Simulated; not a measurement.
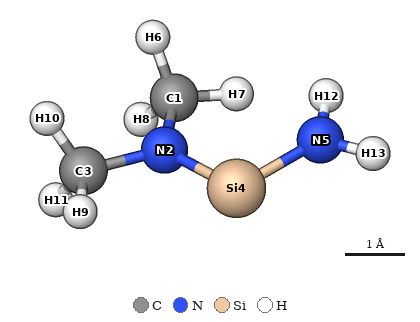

Fig. 1: The input geometry (ball-and-stick view, seen at a tilt; atoms are numbered from 1 in the order of the input).

Run report: C2H8N2Si, geometry relaxation

System: C2H8N2Si, SMILES CN(C)[Si]N.
Method: RKS PBE0-D4/def2-TZVP.

The geometry: PBE-D4/def2-SVP start. Figures and captions count atoms from 1; the log counts them from 0 in places.

Log:
```
Functional definition: PBE0
  name "PBE0"
  cite "Adamo & Barone, J. Chem. Phys. 110, 6158 (1999) doi:10.1063/1.478522"
  cite "Perdew, Burke & Ernzerhof, Phys. Rev. Lett. 77, 3865 (1996) doi:10.1103/PhysRevLett.77.3865"
  parent pbe
  parameter a = 0.25
  parameter kappa = 0.804
  parameter beta = 0.06672455060314922
  exchange = (1 - a)*pbe_x(kappa = kappa, mu = beta*pi^2/3) + a*exact_x
  correlation = pbe_c(beta = beta)
1290 factors; their error is unknown
mean field evaluation 1: about -13041.2581 eV, gradient 8.2e1 eV
mean field evaluation 2: about -13016.4173 eV, gradient 1.3e2 eV
mean field evaluation 4: about -13055.1167 eV, gradient 9.8e0 eV
mean field evaluation 8: about -13055.3014 eV, gradient 1.7e-1 eV
mean field evaluation 16: about -13055.3294 eV, gradient 4.2e-4 eV
mean field -13055.32942658 eV, -479.7745072066 hartree, gradient 4.0e-5 eV, S^2 0.000000; 0 other end points of the search recorded, 0 dependent functions left out
the calculation of the forces begins
reference -13055.32946002 eV, -479.7745084357 hartree; 24, 24 occupied and 185, 185 virtual orbitals, 1290 factors
relax step   1: F+E_penalty+E_count = -13055.57259403 eV  Δ(F+E_penalty+E_count) = +0.000e0 eV  max|allowed force component| = 8.255e-1 eV/Å  Δτ_max = 0.0000 Å  (30 SCF iters, accepted)
these checks for a lower state are left out or cut short: starts, cluster_reference, orbital_swaps, neighbouring_geometries, increment
1290 factors; their error is unknown
mean field -13055.39309181 eV, -479.7768468607 hartree, gradient 8.0e-6 eV, S^2 0.000000; 0 other end points of the search recorded, 0 dependent functions left out
the calculation of the forces begins
reference -13055.39312494 eV, -479.7768480784 hartree; 24, 24 occupied and 185, 185 virtual orbitals, 1290 factors
relax step   2: F+E_penalty+E_count = -13055.63746395 eV  Δ(F+E_penalty+E_count) = -6.487e-2 eV  max|allowed force component| = 4.498e-1 eV/Å  Δτ_max = 0.0297 Å  (34 SCF iters, accepted)
these checks for a lower state are left out or cut short: starts, cluster_reference, orbital_swaps, neighbouring_geometries, increment
1290 factors; their error is unknown
mean field evaluation 32: about -13055.4037 eV, gradient 7.9e-6 eV
mean field -13055.40373129 eV, -479.7772378544 hartree, gradient 7.9e-6 eV, S^2 0.000000; 0 other end points of the search recorded, 0 dependent functions left out
the calculation of the forces begins
reference -13055.40376420 eV, -479.7772390640 hartree; 24, 24 occupied and 185, 185 virtual orbitals, 1290 factors
relax step   3: F+E_penalty+E_count = -13055.64943703 eV  Δ(F+E_penalty+E_count) = -1.197e-2 eV  max|allowed force component| = 3.828e-2 eV/Å  Δτ_max = 0.0312 Å  (33 SCF iters, accepted)
these checks for a lower state are left out or cut short: starts, cluster_reference, orbital_swaps, neighbouring_geometries, increment
1290 factors; their error is unknown
mean field -13055.40474073 eV, -479.7772749507 hartree, gradient 7.8e-6 eV, S^2 0.000000; 0 other end points of the search recorded, 0 dependent functions left out
the calculation of the forces begins
reference -13055.40477364 eV, -479.7772761602 hartree; 24, 24 occupied and 185, 185 virtual orbitals, 1290 factors
relax step   4: F+E_penalty+E_count = -13055.65008108 eV  Δ(F+E_penalty+E_count) = -6.440e-4 eV  max|allowed force component| = 1.731e-2 eV/Å  Δτ_max = 0.0205 Å  (33 SCF iters, accepted)
these checks for a lower state are left out or cut short: starts, cluster_reference, orbital_swaps, neighbouring_geometries, increment
1290 factors; their error is unknown
mean field -13055.40482051 eV, -479.7772778825 hartree, gradient 7.8e-6 eV, S^2 0.000000; 0 other end points of the search recorded, 0 dependent functions left out
the calculation of the forces begins
reference -13055.40485342 eV, -479.7772790919 hartree; 24, 24 occupied and 185, 185 virtual orbitals, 1290 factors
relax step   5: F+E_penalty+E_count = -13055.65009914 eV  Δ(F+E_penalty+E_count) = -1.806e-5 eV  max|allowed force component| = 2.540e-2 eV/Å  Δτ_max = 0.0230 Å  (33 SCF iters, accepted)
these checks for a lower state are left out or cut short: starts, cluster_reference, orbital_swaps, neighbouring_geometries, increment
1290 factors; their error is unknown
mean field -13055.40506821 eV, -479.7772869852 hartree, gradient 7.8e-6 eV, S^2 0.000000; 0 other end points of the search recorded, 0 dependent functions left out
the calculation of the forces begins
reference -13055.40510111 eV, -479.7772881945 hartree; 24, 24 occupied and 185, 185 virtual orbitals, 1290 factors
relax step   6: F+E_penalty+E_count = -13055.65033438 eV  Δ(F+E_penalty+E_count) = -2.352e-4 eV  max|allowed force component| = 1.081e-2 eV/Å  Δτ_max = 0.0088 Å  (33 SCF iters, accepted)
these checks for a lower state are left out or cut short: starts, cluster_reference, orbital_swaps, neighbouring_geometries, increment
1290 factors; their error is unknown
mean field -13055.40521201 eV, -479.7772922698 hartree, gradient 7.8e-6 eV, S^2 0.000000; 0 other end points of the search recorded, 0 dependent functions left out
the calculation of the forces begins
reference -13055.40524491 eV, -479.7772934788 hartree; 24, 24 occupied and 185, 185 virtual orbitals, 1290 factors
relax step   7: F+E_penalty+E_count = -13055.65045126 eV  Δ(F+E_penalty+E_count) = -1.169e-4 eV  max|allowed force component| = 1.317e-2 eV/Å  Δτ_max = 0.0206 Å  (33 SCF iters, accepted)
these checks for a lower state are left out or cut short: starts, cluster_reference, orbital_swaps, neighbouring_geometries, increment
1290 factors; their error is unknown
mean field evaluation 64: about -13055.4052 eV, gradient 4.3e-1 eV
mean field -13055.40540055 eV, -479.7772991986 hartree, gradient 7.9e-6 eV, S^2 0.000000; 0 other end points of the search recorded, 0 dependent functions left out
the calculation of the forces begins
reference -13055.40543344 eV, -479.7773004073 hartree; 24, 24 occupied and 185, 185 virtual orbitals, 1290 factors
relax step   8: F+E_penalty+E_count = -13055.65055767 eV  Δ(F+E_penalty+E_count) = -1.064e-4 eV  max|allowed force component| = 1.341e-2 eV/Å  Δτ_max = 0.0248 Å  (33 SCF iters, accepted)
these checks for a lower state are left out or cut short: starts, cluster_reference, orbital_swaps, neighbouring_geometries, increment
1290 factors; their error is unknown
mean field -13055.40545399 eV, -479.7773011623 hartree, gradient 7.9e-6 eV, S^2 0.000000; 0 other end points of the search recorded, 0 dependent functions left out
the calculation of the forces begins
reference -13055.40548687 eV, -479.7773023707 hartree; 24, 24 occupied and 185, 185 virtual orbitals, 1290 factors
relax step   9: F+E_penalty+E_count = -13055.65059003 eV  Δ(F+E_penalty+E_count) = -3.237e-5 eV  max|allowed force component| = 1.094e-2 eV/Å  Δτ_max = 0.0134 Å  (33 SCF iters, accepted)
these checks for a lower state are left out or cut short: starts, cluster_reference, orbital_swaps, neighbouring_geometries, increment
1290 factors; their error is unknown
mean field -13055.40549202 eV, -479.7773025601 hartree, gradient 7.9e-6 eV, S^2 0.000000; 0 other end points of the search recorded, 0 dependent functions left out
the calculation of the forces begins
reference -13055.40552490 eV, -479.7773037683 hartree; 24, 24 occupied and 185, 185 virtual orbitals, 1290 factors
relax step  10: F+E_penalty+E_count = -13055.65059986 eV  Δ(F+E_penalty+E_count) = -9.830e-6 eV  max|allowed force component| = 3.135e-3 eV/Å  Δτ_max = 0.0118 Å  (33 SCF iters, accepted)
1290 factors; their error is unknown
mean field evaluation 96: about -13055.3752 eV, gradient 1.4e-1 eV
```

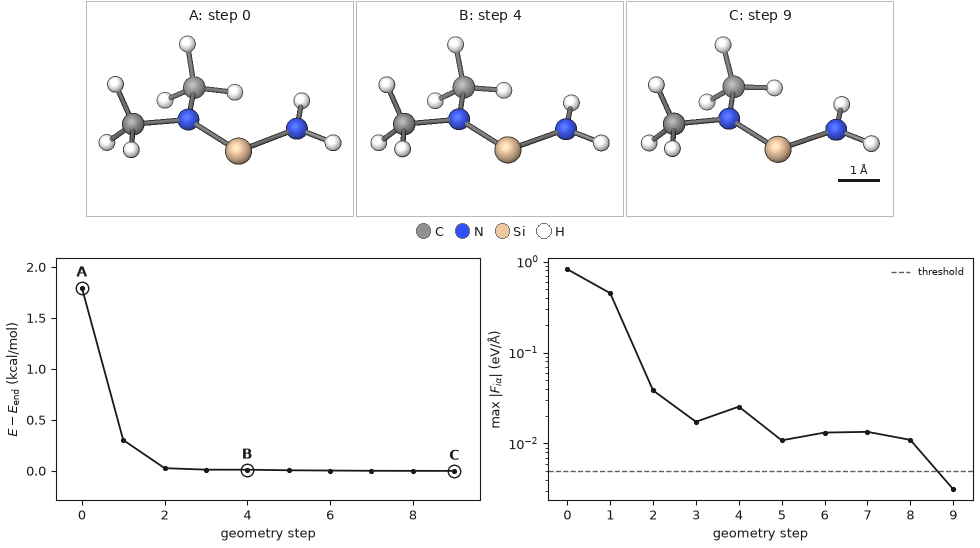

Fig. 2: Frames of the relaxation (ball-and-stick view, seen at a tilt) above the curves, on which the letters mark them (the first geometry is step 0 here and step 1 in the log).

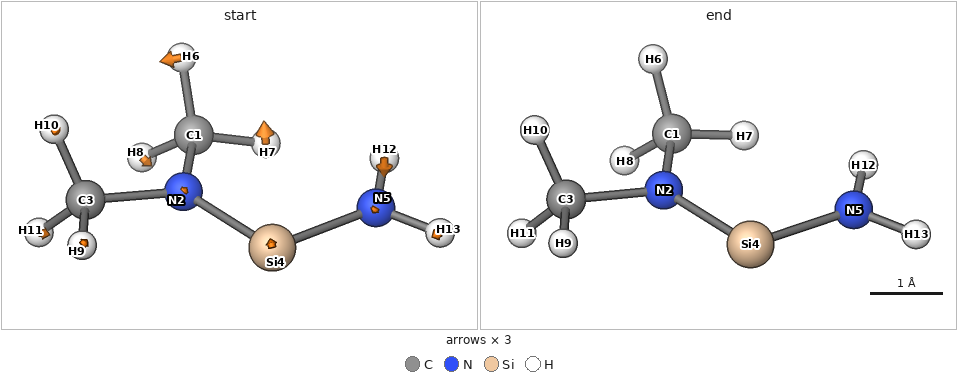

Fig. 3: Before (left) and after (right) the relaxation, at one scale (ball-and-stick view, seen at a tilt). The orange arrows give the displacements, magnified 3 times. After 9 geometry steps the energy has fallen by 1.80 kcal/mol. The largest force component goes from 0.83 to 0.0031 eV/Å. H7 moves most after the best rigid fit: 0.12 Å. Largest moves by element: H 0.12 Å, Si 0.05 Å, N 0.03 Å, C 0.02 Å. Distances before and after: N2–Si4 1.765 → 1.725 Å, Si4–N5 1.746 → 1.718 Å, C1–H6 1.117 → 1.098 Å, C1–H7 1.108 → 1.090 Å. (Atoms are counted from 1 in the order of the input.)

```
mean field -13055.40549202 eV, -479.7773025601 hartree, gradient 7.9e-6 eV, S^2 0.000000; 1 other end points of the search recorded, 0 dependent functions left out
the calculation of the forces begins
reference -13055.40552490 eV, -479.7773037683 hartree; 24, 24 occupied and 185, 185 virtual orbitals, 1290 factors
Total energy: -13055.65063274 eV, -479.7863113154 hartree
Atom 0 at    -1.005963     0.656931     0.063104 Å, force    -0.001500     0.000708    -0.000751 eV/Å
Atom 1 at     0.041112    -0.311107     0.263164 Å, force    -0.001493     0.000448     0.000923 eV/Å
Atom 2 at    -0.176425    -1.122509     1.439527 Å, force     0.000398     0.001639     0.000261 eV/Å
Atom 3 at     1.471911    -0.606364    -0.654103 Å, force    -0.000890    -0.000411    -0.003135 eV/Å
Atom 4 at     1.407577     0.614803    -1.860789 Å, force    -0.002953     0.000781     0.001128 eV/Å
Atom 5 at    -1.009638     1.420775     0.852229 Å, force    -0.000346    -0.001305    -0.001676 eV/Å
Atom 6 at    -0.905999     1.162998    -0.897103 Å, force     0.000162    -0.001429     0.002397 eV/Å
Atom 7 at    -1.990306     0.171221     0.072650 Å, force     0.003082     0.001361    -0.000212 eV/Å
Atom 8 at     0.634991    -1.846713     1.548738 Å, force     0.000154    -0.000291     0.000116 eV/Å
Atom 9 at    -0.209619    -0.510531     2.350500 Å, force    -0.000194    -0.000256     0.000947 eV/Å
Atom 10 at    -1.122643    -1.675319     1.374038 Å, force     0.000119    -0.000168    -0.000129 eV/Å
Atom 11 at     0.751215     1.370727    -1.979527 Å, force     0.002243    -0.003094    -0.000275 eV/Å
Atom 12 at     2.134190     0.640289    -2.557528 Å, force     0.001217     0.002016     0.000407 eV/Å
Dipole moment:    -0.300700     0.322539    -0.057149 e Å
```

Trajectory as extended XYZ (Å, eV, eV/Å), 8 of the 10 frames kept, from step=1 to step=10:
```
13
Properties=species:S:1:pos:R:3:forces:R:3 step=1 energy=-13055.57259
C    -1.0088    0.6485    0.0410   -0.2381   0.1893  -0.0350
N     0.0284   -0.3368    0.2651    0.4468  -0.0870  -0.2692
C    -0.1820   -1.1381    1.4582   -0.0717  -0.1397   0.2431
Si    1.4872   -0.6437   -0.6807   -0.8255   0.7095   0.0291
N     1.4206    0.6443   -1.8569    0.0631   0.0678  -0.0803
H    -0.9698    1.4888    0.7755    0.0299  -0.4396  -0.3456
H    -0.9398    1.0800   -0.9775   -0.0306  -0.2390   0.5329
H    -2.0209    0.1891    0.1288    0.5163   0.1765  -0.0402
H     0.6323   -1.8855    1.5612   -0.3871   0.3702  -0.0704
H    -0.1908   -0.5176    2.3860    0.0219  -0.2692  -0.4896
H    -1.1522   -1.6883    1.4214    0.4794   0.2830  -0.0305
H     0.7820    1.4435   -1.9193    0.4424  -0.5848   0.0693
H     2.1342    0.6810   -2.5880   -0.4469  -0.0369   0.4865
13
Properties=species:S:1:pos:R:3:forces:R:3 step=2 energy=-13055.63746
C    -1.0105    0.6461    0.0470   -0.0977   0.0732  -0.0046
N     0.0269   -0.3312    0.2595    0.3762  -0.0651  -0.2547
C    -0.1811   -1.1293    1.4467   -0.0254  -0.0657   0.0988
Si    1.4704   -0.6343   -0.6766   -0.4498   0.3666   0.0415
N     1.4155    0.6353   -1.8535    0.0376  -0.1024   0.0922
H    -0.9638    1.4716    0.7784    0.0041  -0.1351  -0.1070
H    -0.9524    1.0754   -0.9589   -0.0051  -0.0580   0.1492
H    -2.0063    0.1821    0.1416    0.1564   0.0598  -0.0136
H     0.6256   -1.8675    1.5464   -0.1150   0.1044  -0.0117
H    -0.1883   -0.5115    2.3609    0.0041  -0.0822  -0.1490
H    -1.1404   -1.6726    1.4052    0.1459   0.0856  -0.0063
H     0.7862    1.4249   -1.9228    0.0918  -0.1505   0.0330
H     2.1386    0.6761   -2.5591   -0.1229  -0.0306   0.1321
13
Properties=species:S:1:pos:R:3:forces:R:3 step=4 energy=-13055.65008
C    -1.0073    0.6488    0.0506   -0.0173   0.0068   0.0046
N     0.0333   -0.3250    0.2550    0.0144   0.0111  -0.0170
C    -0.1786   -1.1259    1.4385   -0.0026  -0.0156   0.0158
Si    1.4623   -0.6191   -0.6654    0.0158  -0.0164   0.0052
N     1.4114    0.6285   -1.8455   -0.0020   0.0054  -0.0046
H    -0.9651    1.4588    0.7909    0.0014   0.0010   0.0050
H    -0.9486    1.0914   -0.9438    0.0053   0.0091  -0.0086
H    -1.9954    0.1795    0.1354   -0.0042  -0.0035  -0.0013
H     0.6265   -1.8578    1.5425    0.0041  -0.0018   0.0001
H    -0.1942   -0.5102    2.3474    0.0000   0.0066  -0.0013
H    -1.1310   -1.6692    1.3876   -0.0034  -0.0021  -0.0024
H     0.7729    1.4034   -1.9324   -0.0096   0.0070  -0.0007
H     2.1342    0.6621   -2.5460   -0.0019  -0.0076   0.0052
13
Properties=species:S:1:pos:R:3:forces:R:3 step=5 energy=-13055.65010
C    -1.0113    0.6515    0.0544    0.0254  -0.0197   0.0006
N     0.0320   -0.3214    0.2533    0.0104  -0.0043   0.0017
C    -0.1769   -1.1243    1.4364   -0.0094   0.0030   0.0001
Si    1.4628   -0.6195   -0.6628   -0.0124   0.0167  -0.0084
N     1.4119    0.6230   -1.8481    0.0052  -0.0057   0.0025
H    -0.9758    1.4488    0.8077   -0.0034   0.0200   0.0174
H    -0.9468    1.1108   -0.9316    0.0114   0.0087  -0.0216
H    -1.9977    0.1776    0.1253   -0.0194  -0.0094  -0.0014
H     0.6334   -1.8505    1.5402   -0.0009  -0.0073   0.0102
H    -0.1974   -0.5070    2.3440   -0.0010  -0.0035   0.0087
H    -1.1258   -1.6733    1.3834   -0.0047  -0.0049   0.0055
H     0.7737    1.3974   -1.9429   -0.0112   0.0018   0.0025
H     2.1384    0.6520   -2.5443    0.0100   0.0048  -0.0178
13
Properties=species:S:1:pos:R:3:forces:R:3 step=6 energy=-13055.65033
C    -1.0080    0.6521    0.0546    0.0082  -0.0078  -0.0042
N     0.0347   -0.3208    0.2559    0.0065  -0.0044   0.0061
C    -0.1780   -1.1255    1.4378   -0.0017   0.0049  -0.0002
Si    1.4662   -0.6156   -0.6607   -0.0108   0.0100  -0.0063
N     1.4104    0.6240   -1.8493    0.0034  -0.0026   0.0019
H    -0.9756    1.4499    0.8086   -0.0017   0.0018   0.0026
H    -0.9395    1.1117   -0.9317    0.0020   0.0025   0.0020
H    -1.9952    0.1779    0.1216   -0.0036  -0.0002  -0.0027
H     0.6308   -1.8532    1.5433   -0.0019  -0.0010   0.0027
H    -0.2000   -0.5099    2.3467   -0.0011  -0.0018   0.0011
H    -1.1276   -1.6734    1.3821    0.0007  -0.0002   0.0002
H     0.7667    1.3937   -1.9467   -0.0006  -0.0035   0.0008
H     2.1356    0.6544   -2.5472    0.0005   0.0020  -0.0040
13
Properties=species:S:1:pos:R:3:forces:R:3 step=7 energy=-13055.65045
C    -1.0070    0.6522    0.0557    0.0088   0.0088   0.0116
N     0.0376   -0.3181    0.2590   -0.0085  -0.0071  -0.0132
C    -0.1771   -1.1240    1.4395    0.0003   0.0037   0.0017
Si    1.4643   -0.6172   -0.6634    0.0053   0.0059   0.0033
N     1.4099    0.6228   -1.8514   -0.0015  -0.0051  -0.0043
H    -0.9865    1.4403    0.8204   -0.0047   0.0000  -0.0014
H    -0.9276    1.1261   -0.9229    0.0023  -0.0013   0.0010
H    -1.9937    0.1744    0.1040   -0.0003  -0.0045  -0.0003
H     0.6318   -1.8513    1.5471    0.0010   0.0011  -0.0002
H    -0.2022   -0.5086    2.3484   -0.0004  -0.0024   0.0016
H    -1.1260   -1.6730    1.3816   -0.0022   0.0007  -0.0012
H     0.7647    1.3909   -1.9509   -0.0009   0.0013   0.0012
H     2.1323    0.6507   -2.5524    0.0008  -0.0011   0.0001
13
Properties=species:S:1:pos:R:3:forces:R:3 step=9 energy=-13055.65059
C    -1.0058    0.6561    0.0615   -0.0022   0.0006  -0.0033
N     0.0403   -0.3131    0.2620   -0.0047   0.0017   0.0036
C    -0.1767   -1.1230    1.4396    0.0014   0.0021  -0.0037
Si    1.4698   -0.6095   -0.6569    0.0000   0.0036  -0.0018
N     1.4073    0.6161   -1.8594   -0.0016  -0.0003   0.0025
H    -1.0037    1.4259    0.8452    0.0000  -0.0067  -0.0073
H    -0.9104    1.1542   -0.9036   -0.0026  -0.0032   0.0109
H    -1.9910    0.1719    0.0803    0.0068   0.0055  -0.0005
H     0.6344   -1.8475    1.5490   -0.0007   0.0001  -0.0002
H    -0.2086   -0.5099    2.3500    0.0001  -0.0005  -0.0001
H    -1.1234   -1.6752    1.3757    0.0006   0.0003   0.0004
H     0.7536    1.3752   -1.9731    0.0040  -0.0036  -0.0002
H     2.1346    0.6440   -2.5554   -0.0012   0.0004  -0.0005
13
Properties=species:S:1:pos:R:3:forces:R:3 step=10 energy=-13055.65060
C    -1.0060    0.6569    0.0631   -0.0015   0.0007  -0.0008
N     0.0411   -0.3111    0.2632   -0.0015   0.0004   0.0009
C    -0.1764   -1.1225    1.4395    0.0004   0.0016   0.0003
Si    1.4719   -0.6064   -0.6541   -0.0009  -0.0004  -0.0031
N     1.4076    0.6148   -1.8608   -0.0030   0.0008   0.0011
H    -1.0096    1.4208    0.8522   -0.0003  -0.0013  -0.0017
H    -0.9060    1.1630   -0.8971    0.0002  -0.0014   0.0024
H    -1.9903    0.1712    0.0727    0.0031   0.0014  -0.0002
H     0.6350   -1.8467    1.5487    0.0002  -0.0003   0.0001
H    -0.2096   -0.5105    2.3505   -0.0002  -0.0003   0.0009
H    -1.1226   -1.6753    1.3740    0.0001  -0.0002  -0.0001
H     0.7512    1.3707   -1.9795    0.0022  -0.0031  -0.0003
H     2.1342    0.6403   -2.5575    0.0012   0.0020   0.0004
```

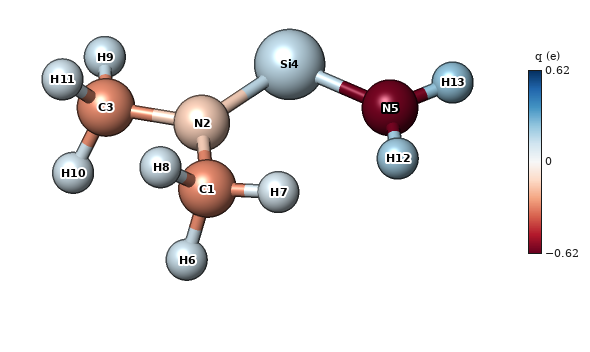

Fig. 4: Mulliken charges, as the colour of each atom (ball-and-stick view, seen at a tilt; atoms are numbered from 1 in the order of the input). By element: C −0.29, N −0.59 to −0.14, Si +0.15 and H +0.10 to +0.24 e.

This output came from the following input.

The input:
```yaml
crystal:
  periodic: [false, false, false]
  atoms:
    - {symbol: C, position_ang: [-1.008751, 0.648526, 0.041041]}
    - {symbol: N, position_ang: [0.028445, -0.336830, 0.265125]}
    - {symbol: C, position_ang: [-0.182025, -1.138066, 1.458181]}
    - {symbol: Si, position_ang: [1.487178, -0.643703, -0.680671]}
    - {symbol: N, position_ang: [1.420601, 0.644333, -1.856904]}
    - {symbol: H, position_ang: [-0.969837, 1.488759, 0.775521]}
    - {symbol: H, position_ang: [-0.939775, 1.080017, -0.977458]}
    - {symbol: H, position_ang: [-2.020931, 0.189064, 0.128772]}
    - {symbol: H, position_ang: [0.632296, -1.885473, 1.561192]}
    - {symbol: H, position_ang: [-0.190824, -0.517569, 2.386036]}
    - {symbol: H, position_ang: [-1.152151, -1.688347, 1.421374]}
    - {symbol: H, position_ang: [0.781962, 1.443498, -1.919270]}
    - {symbol: H, position_ang: [2.134213, 0.680994, -2.588039]}
basis:
  gaussian: {orbitals: def2-TZVP}
hamiltonian: {xc: pbe0, dispersion: d4}
relax: {f_tol: 0.005, max_steps: 150}
```

Run as:
```bash
dft run in.yaml --threads 4 --pin off --events-out ev --progress --plain --max-ram 10444MiB
```

Results in brief:

```tsv
quantity	value
outcome	converged
total energy	−13055.6506 eV
mean-field energy	−13055.4055 eV
dispersion energy	−0.2451 eV
SCF solution under orbital rotations	stable
largest force (length of the vector) at the end	0.004 eV/Å
dipole moment	2.14 D
hardware	4 threads of Arm Neoverse V1, 23 GiB of memory available, shared host
wall time	41 s (CPU time 2.6 min)
peak memory	0.55 GiB
```
